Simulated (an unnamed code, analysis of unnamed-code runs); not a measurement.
## A hop of F in NaZnF3 (Pnma), charge +1

How high is the barrier when F changes place in NaZnF3 (Pnma)? The case: V_F hop (2.8 Å), charge +1, in a cell of 40 host atoms with 1 F taken out.

Method: plane-wave PAW DFT, r2SCAN; nudged elastic band between two relaxed defect structures at fixed charge in a uniform background, in the unnamed code.

## (1) The structure

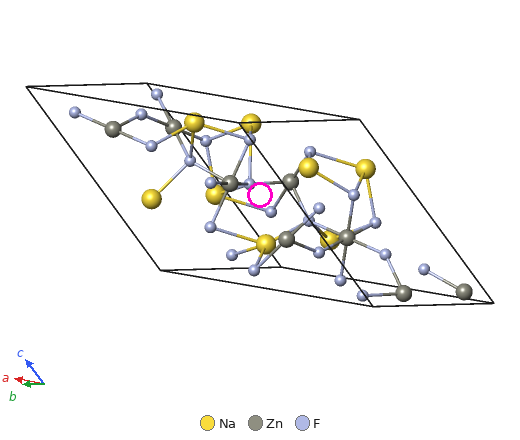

The cell as given, from a free direction (sodium yellow, zinc grey, fluorine light blue). A ring marks the middle of the ideal hop wherever no atom is near it.

The cell holds 39 atoms: 8 Na, 8 Zn and 23 F. Its edges and angles: a = 9.401 Å, b = 7.742 Å, c = 9.528 Å, α = 65.0°, β = 48.3°, γ = 66.7°. It derives from NaZnF3 (space group Pnma). Nearest the centre at fractional (0.960, 0.386, 0.443): F25 at 1.41 Å, Zn9 at 1.46 Å, Na3 at 2.12 Å, F27 at 2.48 Å, F20 at 2.52 Å, Na8 at 2.63 Å, F34 at 2.70 Å, Zn11 at 2.72 Å. The cell carries charge +1.

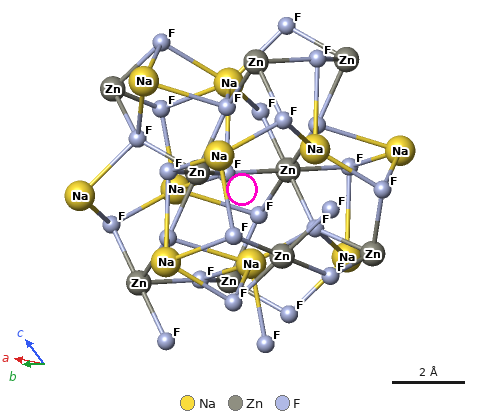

The atoms within 5 Å of the centre. A ring marks the middle of the ideal hop wherever no atom is near it.

The cell's shortest repeat is 7.7 Å.

## (2) Relaxation of the start point, charge +1

A barrier is counted from a minimum, so both ends are relaxed first. Small random displacements break the symmetry of the ideal sites, so that the defect can distort if it gains by it. The charge of +1 is set by the electron count, and a uniform background keeps the cell neutral.

File qp1.start/input.yaml:

```yaml
crystal:
  lattice:
    - [0.0, 7.72081471, 5.36339129]
    - [5.58356495, 0.0, 5.36339129]
    - [5.58356495, 7.72081471, 0.0]
  atoms:
    - { symbol: Na, position: [0.41479256, 0.60315937, 0.33520744] }
    - { symbol: Na, position: [0.91479256, 0.10315937, 0.83520744] }
    - { symbol: Na, position: [0.10315937, 0.41479256, 0.14684063] }
    - { symbol: Na, position: [0.60315937, 0.91479256, 0.64684063] }
    - { symbol: Na, position: [0.39684063, 0.08520744, 0.35315937] }
    - { symbol: Na, position: [0.89684063, 0.58520744, 0.85315937] }
    - { symbol: Na, position: [0.08520744, 0.89684063, 0.16479256] }
    - { symbol: Na, position: [0.58520744, 0.39684063, 0.66479256] }
    - { symbol: Zn, position: [0.0, 0.5, 0.5] }
    - { symbol: Zn, position: [0.5, 0.0, 0.0] }
    - { symbol: Zn, position: [0.0, 0.0, 0.5] }
    - { symbol: Zn, position: [0.5, 0.5, 0.0] }
    - { symbol: Zn, position: [0.25, 0.75, 0.75] }
    - { symbol: Zn, position: [0.75, 0.25, 0.25] }
    - { symbol: Zn, position: [0.25, 0.25, 0.75] }
    - { symbol: Zn, position: [0.75, 0.75, 0.25] }
    - { symbol: F, position: [0.41907964, 0.27628545, 0.02407542] }
    - { symbol: F, position: [0.91907964, 0.77628545, 0.52407542] }
    - { symbol: F, position: [0.27628545, 0.91907964, 0.28055949] }
    - { symbol: F, position: [0.77628545, 0.41907964, 0.78055949] }
    - { symbol: F, position: [0.03055949, 0.77407542, 0.02628545] }
    - { symbol: F, position: [0.53055949, 0.27407542, 0.52628545] }
    - { symbol: F, position: [0.27407542, 0.03055949, 0.66907964] }
    - { symbol: F, position: [0.77407542, 0.53055949, 0.16907964] }
    - { symbol: F, position: [0.08092036, 0.22371455, 0.47592458] }
    - { symbol: F, position: [0.58092036, 0.72371455, 0.97592458] }
    - { symbol: F, position: [0.22371455, 0.58092036, 0.21944051] }
    - { symbol: F, position: [0.72371455, 0.08092036, 0.71944051] }
    - { symbol: F, position: [0.46944051, 0.72592458, 0.47371455] }
    - { symbol: F, position: [0.96944051, 0.22592458, 0.97371455] }
    - { symbol: F, position: [0.22592458, 0.46944051, 0.83092036] }
    - { symbol: F, position: [0.72592458, 0.96944051, 0.33092036] }
    - { symbol: F, position: [0.4491378, 0.65969918, 0.8008622] }
    - { symbol: F, position: [0.9491378, 0.15969918, 0.3008622] }
    - { symbol: F, position: [0.15969918, 0.4491378, 0.59030082] }
    - { symbol: F, position: [0.65969918, 0.9491378, 0.09030082] }
    - { symbol: F, position: [0.34030082, 0.0508622, 0.90969918] }
    - { symbol: F, position: [0.0508622, 0.84030082, 0.6991378] }
    - { symbol: F, position: [0.5508622, 0.34030082, 0.1991378] }
total_charge: 1
basis:
  ecutwfc: 500
  xc_grid: 2
hamiltonian:
  xc: r2scan
kpoints:
  mp_grid: { grid: [1, 1, 1] }
scf:
  occupations: { method: fixed }
  max_iter: 100
output:
  forces: true
relax:
  f_tol: 0.02
  max_steps: 70
  random_displacement: { amplitude: 0.03, seed: 8635 }
```

On the command line:

```console
$ dft run input.yaml --threads 4 --pin off --max-ram 7536MiB --backend cpu --events-out ev --progress --plain --runs-dir out
```

Numbers of over 12 decimals in the logs are rounded to 6 here.

The program printed:

```text
[... repeated set-up lines and file paths are left out, and long positions are rounded to six places ...]
The last accepted step is kept in <dir> (removed where the run ends without a failure and the disk answers)
Engine: dft, x86_64-unknown-linux-gnu
Pseudopotentials: kind: paw
Pseudopotential: Na, paw, valence charge 9, recommended cutoff 500 eV (meta_gga), Na.paw
Pseudopotential: Zn, paw, valence charge 12, recommended cutoff 500 eV (meta_gga), Zn.paw
Pseudopotential: F, paw, valence charge 7, recommended cutoff 500 eV (meta_gga), F.paw
Functional definition: r2SCAN
  parameter k0 = 0.174
  parameter k1 = 0.065
  parameter a1 = 4.9479
  exchange = r2scan_x(k0 = k0, k1 = k1, a1 = a1)
  correlation = r2scan_c
Crystal: 39 atoms, lattice volume = 462.428 Å³
Basis set: ecut = 500 eV, 11715 PW (Γ), exchange–correlation on 144×120×144 points (8 copies of the dense FFT grid, shifted against one another)
Bands: 203, of which v1, the nominal top of the filled ones, is band 164 counted from 1 (163 counted from 0)
Symmetry: 1 space group operations
k-points: 1
Non-local potential: Na, projectors of the file, l = 0: 3, l = 1: 2, l = 2: 1
Non-local potential: Zn, projectors of the file, l = 0: 2, l = 1: 2, l = 2: 3, l = 3: 1
Non-local potential: F, projectors of the file, l = 0: 2, l = 1: 2, l = 2: 1
PAW form: soft (Blöchl's): semilocal exchange-correlation on the pseudo side does not see the compensation charge
PAW frozen core: Na, regenerated for the run's functional (the file was generated under x = pbe(κ = 0.804, μ = 0.219515), c = pbe(β = 0.066725))
PAW frozen core: Zn, regenerated for the run's functional (the file was generated under x = pbe(κ = 0.804, μ = 0.219515), c = pbe(β = 0.066725))
PAW frozen core: F, regenerated for the run's functional (the file was generated under x = pbe(κ = 0.804, μ = 0.219515), c = pbe(β = 0.066725))
PAW one-centre angular grid: Na, 302 points (default); XC on 339 of its mesh's 2595 points in the sphere
PAW one-centre angular grid: Zn, 590 points (default); XC on 261 of its mesh's 2673 points in the sphere
PAW one-centre angular grid: F, 302 points (default); XC on 160 Gauss nodes
Initial density: superposition of atomic densities (neutral atoms scaled as one to the charged cell's electrons: chi_scale 0, normalization atom), corrected by the library's trained network
Initial wavefunctions: pseudopotential atomic-orbital guess
Functional: x = r2scan, c = r2scan; τ floored in thin density (d = 2e-4 eV/Å³)
SCF iter   1: F=—  HF=-57183.218755 eV  |F-HF|=—  |Δ(HF+E_count)|=         —  Δρ=2.65e-2  dr2=2.64e0  dr2_τ=7.24e-1  ethr=1.77e-3  ⟨swp⟩=5.0  Hψ=610  notcnv=0  defer=37
preconditioner: auto → Resta (q_TF=auto, 2.576 Å⁻¹)  ε∞=3.3  [insulator: Δε(μ)=3.925 eV  Ē_g=20.231 eV  n_scr=126 (ndim 8)  ℏωp=30.5 eV  f_vac=0.104  ε∞_Penn≈3.3]
SCF iter   2: F=—  HF=-57182.763350 eV  |F-HF|=—  |Δ(HF+E_count)|=   4.55e-1  Δρ=7.08e-3  dr2=4.10e-1  dr2_τ=2.30e-2  ethr=8.05e-4  ⟨swp⟩=2.0  Hψ=329  notcnv=0  defer=37
SCF iter   3: F=—  HF=-57182.704952 eV  |F-HF|=—  |Δ(HF+E_count)|=   5.84e-2  Δρ=4.59e-3  dr2=1.46e-1  dr2_τ=2.40e-3  ethr=1.25e-4  ⟨swp⟩=2.0  Hψ=282  notcnv=0  defer=37
SCF iter   4: F=—  HF=-57182.686314 eV  |F-HF|=—  |Δ(HF+E_count)|=   1.86e-2  Δρ=1.72e-3  dr2=1.94e-2  dr2_τ=6.83e-4  ethr=4.45e-5  ⟨swp⟩=3.0  Hψ=337  notcnv=0  defer=37
SCF iter   5: F=—  HF=-57182.686270 eV  |F-HF|=—  |Δ(HF+E_count)|=   4.43e-5  Δρ=7.56e-4  dr2=3.30e-3  dr2_τ=1.46e-4  ethr=5.92e-6  ⟨swp⟩=3.0  Hψ=309  notcnv=0  defer=37
SCF iter   6: F=—  HF=-57182.687175 eV  |F-HF|=—  |Δ(HF+E_count)|=   9.06e-4  Δρ=2.98e-4  dr2=2.72e-4  dr2_τ=1.68e-5  ethr=1.01e-6  ⟨swp⟩=2.0  Hψ=338  notcnv=0  defer=37
SCF iter   7: F=—  HF=-57182.687194 eV  |F-HF|=—  |Δ(HF+E_count)|=   1.90e-5  Δρ=1.17e-4  dr2=5.27e-5  dr2_τ=2.61e-6  ethr=8.28e-8  ⟨swp⟩=2.0  Hψ=327  notcnv=0  defer=37
SCF iter   8: F=—  HF=-57182.687203 eV  |F-HF|=—  |Δ(HF+E_count)|=   8.27e-6  Δρ=5.94e-5  dr2=1.18e-5  dr2_τ=4.59e-7  ethr=1.61e-8  ⟨swp⟩=2.0  Hψ=281  notcnv=0  defer=37
SCF iter   9: F=-57182.687206 eV  HF=-57182.687206 eV  |F-HF|=7.18e-8  |Δ(HF+E_count)|=   3.28e-6  Δρ=1.63e-5  dr2=1.27e-6  dr2_τ=5.28e-8  ethr=3.05e-9  ⟨swp⟩=4.0  Hψ=699  notcnv=0
SCF 1 converged in 9 iterations: F = -57182.687206 eV  dr2 = 1.27e-6
  greatest PAW one-centre occupation: 1.000 electrons in one spin orbital (limit 2), on the Na atom at site 1 (counted from 0), in its partial waves of l = 0
relax step   1: F+E_penalty+E_count = -57182.68720591 eV  Δ(F+E_penalty+E_count) = +0.000e0 eV  max|allowed force component| = 2.104e0 eV/Å  Δτ_max = 0.0000 Å  (9 SCF iters, dr2 threshold 1.00e-5 eV, accepted)
[... the SCF cycles and remarks between the steps are left out from here to the last step ...]
relax step   2: F+E_penalty+E_count = -57183.56328632 eV  Δ(F+E_penalty+E_count) = -8.761e-1 eV  max|allowed force component| = 9.028e-1 eV/Å  Δτ_max = 0.1724 Å  (7 SCF iters, dr2 threshold 1.00e-4 eV, accepted)
relax step   3: F+E_penalty+E_count = -57183.83952455 eV  Δ(F+E_penalty+E_count) = -2.762e-1 eV  max|allowed force component| = 1.373e-1 eV/Å  Δτ_max = 0.1265 Å  (7 SCF iters, dr2 threshold 5.09e-5 eV, accepted)
relax step   4: F+E_penalty+E_count = -57183.84621638 eV  Δ(F+E_penalty+E_count) = -6.692e-3 eV  max|allowed force component| = 3.004e-2 eV/Å  Δτ_max = 0.0407 Å  (7 SCF iters, dr2 threshold 1.18e-6 eV, accepted)
SCF iter   1: F=—  HF=-57183.838890 eV  |F-HF|=—  |Δ(HF+E_count)|=         —  Δρ=1.14e-3  dr2=3.03e-3  dr2_τ=2.21e-2  ethr=1.03e-5  ⟨swp⟩=5.0  Hψ=404  notcnv=0  defer=37
SCF iter   2: F=—  HF=-57183.846641 eV  |F-HF|=—  |Δ(HF+E_count)|=   7.75e-3  Δρ=5.87e-4  dr2=9.08e-4  dr2_τ=8.60e-5  ethr=9.25e-7  ⟨swp⟩=2.0  Hψ=385  notcnv=0  defer=37
SCF iter   3: F=—  HF=-57183.846368 eV  |F-HF|=—  |Δ(HF+E_count)|=   2.73e-4  Δρ=1.59e-4  dr2=8.35e-5  dr2_τ=9.16e-6  ethr=2.77e-7  ⟨swp⟩=2.0  Hψ=309  notcnv=0  defer=33
SCF iter   4: F=—  HF=-57183.846911 eV  |F-HF|=—  |Δ(HF+E_count)|=   5.44e-4  Δρ=5.36e-5  dr2=9.04e-6  dr2_τ=1.25e-6  ethr=2.55e-8  ⟨swp⟩=2.0  Hψ=325  notcnv=0  defer=32
SCF iter   5: F=—  HF=-57183.846914 eV  |F-HF|=—  |Δ(HF+E_count)|=   2.06e-6  Δρ=2.08e-5  dr2=1.97e-6  dr2_τ=1.80e-7  ethr=2.76e-9  ⟨swp⟩=2.0  Hψ=335  notcnv=0  defer=32
SCF iter   6: F=—  HF=-57183.846914 eV  |F-HF|=—  |Δ(HF+E_count)|=   3.39e-7  Δρ=1.32e-5  dr2=5.51e-7  dr2_τ=2.60e-8  ethr=6.00e-10  ⟨swp⟩=2.0  Hψ=335  notcnv=0  defer=32
SCF iter   7: F=-57183.846914 eV  HF=-57183.846914 eV  |F-HF|=1.77e-8  |Δ(HF+E_count)|=   2.70e-7  Δρ=3.77e-6  dr2=5.29e-8  dr2_τ=3.32e-9  ethr=3.05e-11  ⟨swp⟩=3.0  Hψ=825  notcnv=0
SCF 5 converged in 7 iterations: F = -57183.846914 eV  dr2 = 5.29e-8
relax step   5: F+E_penalty+E_count = -57183.84691364 eV  Δ(F+E_penalty+E_count) = -6.973e-4 eV  max|allowed force component| = 3.365e-3 eV/Å  Δτ_max = 0.0109 Å  (7 SCF iters, accepted)
SCF converged after 7 iterations
the last check of whether an eigenvalue changes by more than its tolerance under the output density was not made (final_scf_spared)
Free energy (F): -57183.846914 eV
Harris-Foulkes:  -57183.846914 eV  (|F-HF|=1.77e-8)
Internal energy: -57183.846914 eV  (E = F + TS)
E sigma→0 (E₀):  -57183.846914 eV
Fermi energy:    2.963488 eV
--- Per-component energies (eV) ---
  E_band       = -2504.183933
  E_kinetic    = 6801.096794
  E_local      = -36496.663627  (includes V_loc(G=0)·N_el)
  E_nonlocal   = 7628.469513
  E_hartree    = 14127.876781
  E_xc         = -3094.173867
  E_vxc        = -3523.323728  (∫ρ·V_xc dr)
  E_paw        = -21685.779372  (= ΣΔE_a)
  E_vpaw       = -5426.842583  (= ΣTr[D̂ρ^β])
  E_aug_tail   = 0.023412  (compensation charges beyond the density's cutoff)
  E_vtau       = 257.306723  (kinetic-family band-sum trace: ∫τ·v_τ [+ j·A + Jᵃ·Aᵃ] dr)
  E_ewald      = -24462.303455
  E_core_change = -2.393093  (= ΣΔE_core)
  E_smearing   = -0.000000  (= −TS)
  E_closure    = -0.000000  (closes the sum)
  E_deformation_potential = 12.572113  (in the stress; not in F)
  Σ components = -57183.846914   (vs F -57183.846914, Δ=0.00e0)
--- Forces (eV/Å), atoms counted from 1 ---
  atom   1  Na    -0.00069446    -0.00057332     0.00005269
  atom   2  Na    -0.00023405    -0.00000958    -0.00053930
  atom   3  Na     0.00129670     0.00014533    -0.00113405
  atom   4  Na     0.00072097     0.00032595     0.00080626
  atom   5  Na    -0.00053676    -0.00037824    -0.00057211
  atom   6  Na     0.00010282    -0.00074758    -0.00059846
  atom   7  Na     0.00035777     0.00028628    -0.00021157
  atom   8  Na    -0.00076095     0.00030366    -0.00183051
  atom   9  Zn    -0.00054528    -0.00121945     0.00121705
  atom  10  Zn     0.00097738     0.00216053     0.00286834
  atom  11  Zn    -0.00147147    -0.00110379     0.00066426
  atom  12  Zn     0.00161191     0.00173565    -0.00155464
  atom  13  Zn     0.00087509    -0.00066320    -0.00090433
  atom  14  Zn    -0.00135169     0.00101879    -0.00018619
  atom  15  Zn     0.00158107    -0.00220153     0.00286487
  atom  16  Zn    -0.00035594     0.00015599     0.00194712
  atom  17  F     -0.00051498     0.00018458    -0.00089407
  atom  18  F      0.00142066     0.00059711     0.00109287
  atom  19  F     -0.00132960     0.00020498     0.00080448
  atom  20  F      0.00030412    -0.00092634     0.00204157
  atom  21  F      0.00125407    -0.00006527    -0.00058459
  atom  22  F      0.00114765     0.00132236    -0.00206738
  atom  23  F     -0.00035573    -0.00002081     0.00018954
  atom  24  F     -0.00335712    -0.00045524    -0.00331515
  atom  25  F     -0.00248218     0.00054607    -0.00217189
  atom  26  F      0.00055628    -0.00019275     0.00085754
  atom  27  F      0.00018685     0.00019411     0.00048451
  atom  28  F      0.00158266    -0.00130327    -0.00216403
  atom  29  F     -0.00032403     0.00090100     0.00166301
  atom  30  F     -0.00166079    -0.00014862     0.00087851
  atom  31  F      0.00066807    -0.00017989     0.00042734
  atom  32  F      0.00250745    -0.00040333     0.00197145
  atom  33  F      0.00020223    -0.00033281     0.00079662
  atom  34  F      0.00040960     0.00114186    -0.00095612
  atom  35  F     -0.00053239     0.00092622    -0.00104017
  atom  36  F     -0.00010764     0.00032202    -0.00062077
  atom  37  F      0.00005070    -0.00136687    -0.00093722
  atom  38  F     -0.00036203     0.00114349     0.00140046
  atom  39  F     -0.00052904    -0.00245095     0.00091416
  max |Σ_I F_I| component: 1.66e-3 eV/Å
--- Relaxed structure (5 steps of the walk, 5 accepted, 0 SCFs on fresh bases) ---
  F+E_penalty+E_count = -57183.84691364 eV   max|allowed force component| = 3.365e-3 eV/Å
  atoms:
    - { symbol: Na, position: [0.424461, 0.601876, 0.339349] }
    - { symbol: Na, position: [0.911098, 0.115268, 0.825887] }
    - { symbol: Na, position: [0.114102, 0.405006, 0.136231] }
    - { symbol: Na, position: [0.604205, 0.915619, 0.646099] }
    - { symbol: Na, position: [0.384559, 0.099067, 0.350955] }
    - { symbol: Na, position: [0.899445, 0.584168, 0.865828] }
    - { symbol: Na, position: [0.087332, 0.894915, 0.163047] }
    - { symbol: Na, position: [0.569012, 0.388022, 0.681354] }
    - { symbol: Zn, position: [0.018937, 0.498304, 0.503713] }
    - { symbol: Zn, position: [0.496941, -0.001635, 0.000427] }
    - { symbol: Zn, position: [-0.001565, -0.003790, 0.500012] }
    - { symbol: Zn, position: [0.500308, 0.502301, -0.000290] }
    - { symbol: Zn, position: [0.250631, 0.751997, 0.750042] }
    - { symbol: Zn, position: [0.750357, 0.244352, 0.251894] }
    - { symbol: Zn, position: [0.249933, 0.245401, 0.753413] }
    - { symbol: Zn, position: [0.746660, 0.770648, 0.231390] }
    - { symbol: F, position: [0.424501, 0.276656, 0.020008] }
    - { symbol: F, position: [0.922465, 0.772959, 0.513020] }
    - { symbol: F, position: [0.277788, 0.919922, 0.285770] }
    - { symbol: F, position: [0.775072, 0.430246, 0.761929] }
    - { symbol: F, position: [0.028758, 0.757518, 0.037728] }
    - { symbol: F, position: [0.531965, 0.265013, 0.527145] }
    - { symbol: F, position: [0.264311, 0.033943, 0.670358] }
    - { symbol: F, position: [0.780510, 0.525111, 0.186450] }
    - { symbol: F, position: [0.063923, 0.241573, 0.469925] }
    - { symbol: F, position: [0.580000, 0.718166, 0.986085] }
    - { symbol: F, position: [0.212497, 0.573563, 0.221617] }
    - { symbol: F, position: [0.723168, 0.073709, 0.718354] }
    - { symbol: F, position: [0.488378, 0.717055, 0.475258] }
    - { symbol: F, position: [0.964572, 0.233209, 0.972540] }
    - { symbol: F, position: [0.230326, 0.470812, 0.825845] }
    - { symbol: F, position: [0.737306, 0.958141, 0.327853] }
    - { symbol: F, position: [0.446267, 0.662877, 0.804082] }
    - { symbol: F, position: [0.950340, 0.157453, 0.299988] }
    - { symbol: F, position: [0.167694, 0.454427, 0.592438] }
    - { symbol: F, position: [0.657911, 0.964203, 0.082620] }
    - { symbol: F, position: [0.338070, 0.049109, 0.912301] }
    - { symbol: F, position: [0.052450, 0.843540, 0.697559] }
    - { symbol: F, position: [0.552813, 0.343219, 0.197908] }
```

Wall time 46 s (4 threads of Intel Xeon Platinum 8488C (Sapphire Rapids), shared host); peak memory 0.9 GiB; 97 s of CPU time.

Step by step:

```tsv
step	energy less that of the first step (eV)	largest force component (eV/Å)
1	0.0000	2.1044
2	-0.8761	0.9028
3	-1.1523	0.1373
4	-1.1590	0.0300
5	-1.1597	0.0034
```

The atoms that moved most (Å, from the sites as typed, ahead of the random displacement, the mean shift of all atoms taken out):

```tsv
atom	dx	dy	dz	length
Zn16	0.011	-0.172	0.090	0.194
Zn9	0.011	0.172	0.089	0.194
F24	0.066	0.181	0.002	0.193
F25	0.066	-0.180	0.002	0.192
F20	-0.042	-0.156	0.050	0.169
F29	-0.041	0.155	0.051	0.169
Na8	0.043	0.000	-0.137	0.144
Na6	0.065	0.115	0.005	0.132
```

The relaxed structure:

```xyz
39
Lattice="0.0000 7.7208 5.3634 5.5836 0.0000 5.3634 5.5836 7.7208 0.0000" Properties=species:S:1:pos:R:3 pbc="T T T"
Na    5.2554    5.8972    5.5046
Na    5.2550   13.4109    5.5048
Na    3.0220    1.9328    2.7842
Na    8.7200    9.6534    8.1514
Na    2.5127    5.6788    2.5939
Na    8.0961   13.6293    7.9572
Na    5.9072    1.9331    5.2682
Na    5.9709    9.6538    5.1329
Zn    5.5948    4.0353    2.7742
Zn   -0.0067    3.8401    2.6565
Zn    2.7707    3.8484   -0.0287
Zn    2.8030    3.8605    5.3774
Zn    8.3867    7.7260    5.3775
Zn    2.7708    7.7382    5.3350
Zn    5.5769    7.7466    2.6567
Zn    5.5949    7.5513    8.1379
F     1.6564    3.4320    3.7606
F     7.1803   11.0831    9.0932
F     6.7321    4.3511    6.4238
F     6.6566   11.8669    6.4646
F     4.4403    0.5133    4.2171
F     4.4231    8.1772    4.2745
F     3.9325    7.2164    1.5997
F     3.9730    7.4657    7.0026
F     3.9727    4.1217    1.6385
F     9.5158   12.0915    6.9626
F     4.4399    3.3517    4.2159
F     4.4225   11.1297    4.2740
F     6.6574    7.4401    6.4652
F     6.7324   14.9561    6.4242
F     7.2400    8.1545    3.7605
F     7.1804    8.2239    9.0933
F     8.1909    9.6537    5.9488
F     2.5541    9.6536    5.9415
F     5.8452    5.8688    3.3367
F     5.8450    5.7175    8.7000
F     5.3681    9.6539    2.0766
F     8.6048    5.7907    4.8055
F     3.0214    5.7962    4.8058
```

Neighbours of F25 at the end:

```tsv
atom	distance (Å)
Zn9	1.982
Zn11	2.073
Na5	2.339
Na2	2.519
Na3	2.647
F27	2.730
F20	2.737
F34	2.816
F28	2.855
```

This step gave:

| Quantity | Value |
| --- | --- |
| free energy | -57183.8469 eV |
| largest move from the ideal geometry of this structure, a common shift of the far atoms taken out | 0.2128 Å |

The relaxation gained 1.160 eV and ended with a largest force component of 0.0034 eV/Å.

(Part 1 of 4 ends here.)

[Logs are printed without paths, hosts, clocks, repeated set-up lines and the standing remarks that a program may print on its own settings, such as how far it seeks lower states.]

[Hosts, paths, dates, database ids (printed as entryN), source tags and the programs' standing remarks are cut or masked in the printed files.]
